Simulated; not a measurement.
# Vibrational modes of TlBi₂

TlBi₂, hexagonal, space group P6/mmm (No. 191); a = 5.557 Å and c = 3.328 Å. Drawn are two of the zone-centre modes. The arrows give direction and relative size of each atom's displacement. Modes computed with LDA by linear response, at the computed lattice constants.

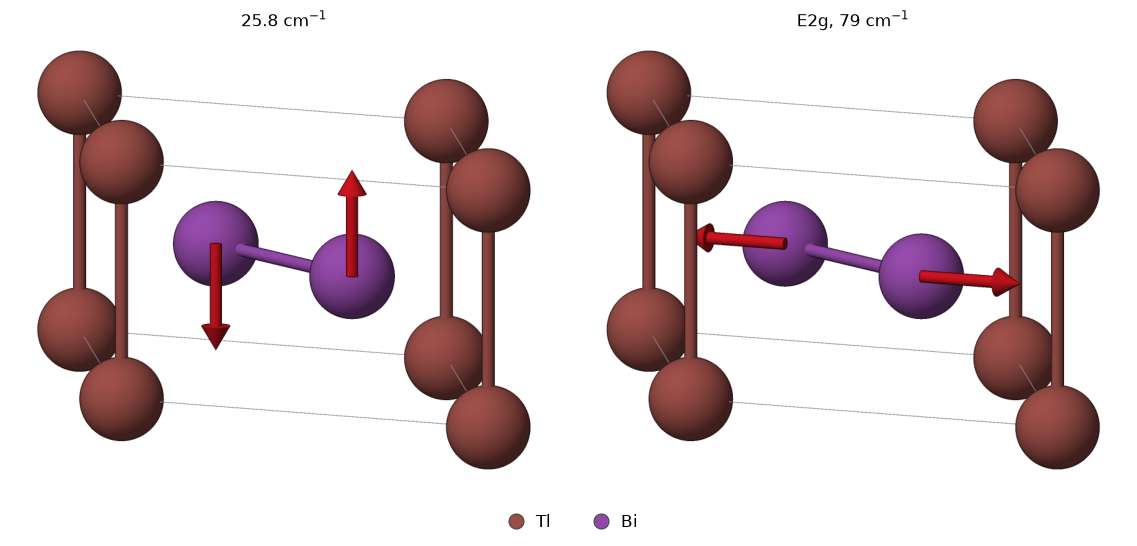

- The mode at 25.8 cm⁻¹: the Tl atom stays at rest and the Bi atoms move.
- The E2g mode at 79 cm⁻¹ is twofold, so the motion can also point elsewhere; in it only Bi atoms move.

Cost of the run (DFPT phonons, LDA, TlBi2, 3 atoms, k-mesh 12×12×16, cutoff 420 eV): 3.5 min of wall time on 4 threads of Intel Xeon at 2.50GHz (Skylake/Cascade Lake), shared host.
